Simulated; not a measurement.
```yaml
crystal:
  lattice:
    - [3.52250, 0.00000, 0.00000]
    - [0.00000, 3.52250, 0.00000]
    - [0.00000, 0.00000, 3.52250]
  atoms:
    - { symbol: Sc, position: [0.50000, 0.50000, 0.50000] }
    - { symbol: Cd, position: [0.00000, 0.00000, 0.00000] }
```

Space group Pm-3m; computed without spin polarisation.

Method: DFT r2SCAN, scalar-relativistic, plane waves, PAW.

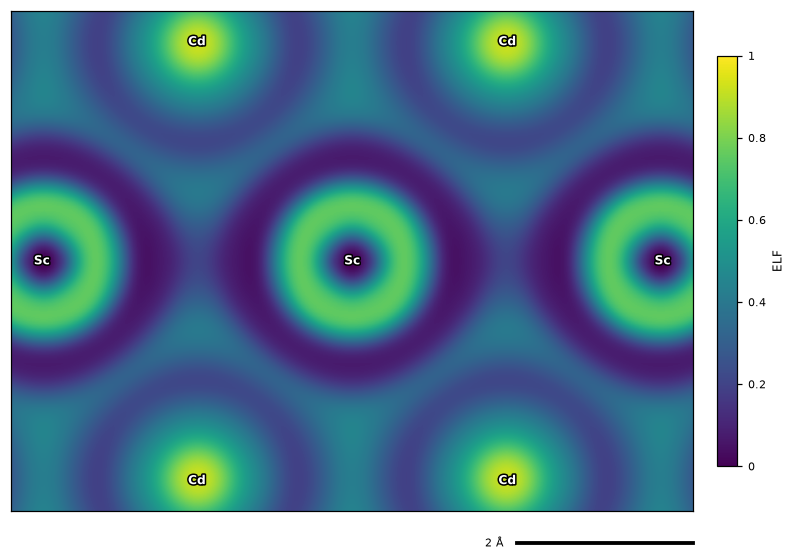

ScCd. Electron localisation function on the (101̄) plane of the conventional cell.

Core electrons are frozen (PAW), and the valence fields are smoothed inside the atomic spheres.

Q: Interpret the plot.

A: The section cuts through Sc and Cd sites. Sc–Cd (3.05 Å): the ELF is about 0.30 at the midpoint; no localised pair shows between them. The features right at Sc and Cd lie inside the PAW spheres, where the map follows smoothed inner orbitals and isn't to be read closely.

Q: Does the calculation make it a metal, or give it a gap?

A: It is gapless in this calculation (a metal or semimetal).

Time and hardware: the r2SCAN cell relaxation behind this (2 atoms in its input) needed 23 s of wall time on one thread of Intel Xeon 6975P-C (Granite Rapids), with a peak memory of 0.55 GiB. The host was shared with other jobs. The program was a development build.
